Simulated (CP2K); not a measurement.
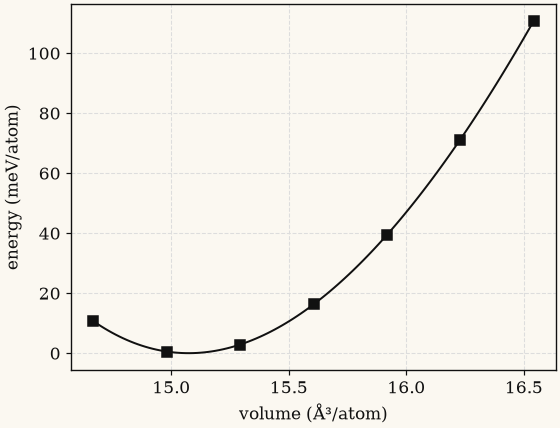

The figure shows the energy against volume.

How it was computed, with CP2K 2026.2: DFT in Gaussian orbitals with a plane-wave density, no spin polarisation; energies at scaled volumes of the given cell, shape and fractions fixed, counted from the fit's minimum, third-order Birch-Murnaghan fit. Level: PBEsol.

For which of these solids was it computed?
A. BaBrF, P4/nmm (No. 129)
B. BiS, C2/m (No. 12)
C. MoPt, P-6m2 (No. 187)

C, MoPt: energy from 1 meV/atom to 111 meV/atom, V0 15.07 Å³/atom, B0 298 GPa. The others give: BiS, energy from 0.00 meV/atom to 19.81 meV/atom, V0 43.58 Å³/atom, B0 37.3 GPa; BaBrF, energy from 0.24 meV/atom to 14.86 meV/atom, V0 24.99 Å³/atom, B0 45.8 GPa.

For BaBrF, limits of the calculation: shape and atomic fractions are frozen while scaling, which makes layered, chain and framework solids too stiff.

For BiS, limits of the calculation: spin-orbit coupling left out, heavy elements; shape and atomic fractions are frozen while scaling, which makes layered, chain and framework solids too stiff.

For MoPt, limits of the calculation: spin-orbit coupling left out, heavy elements; shape and atomic fractions are frozen while scaling, which makes layered, chain and framework solids too stiff.

Timing: 3 timed runs behind this (PBEsol equation of state; inputs of 2 to 6 atoms) took 1.8 to 13 min of wall time each, on 1 to 4 threads of Arm Neoverse V2. The hosts were shared with other jobs.
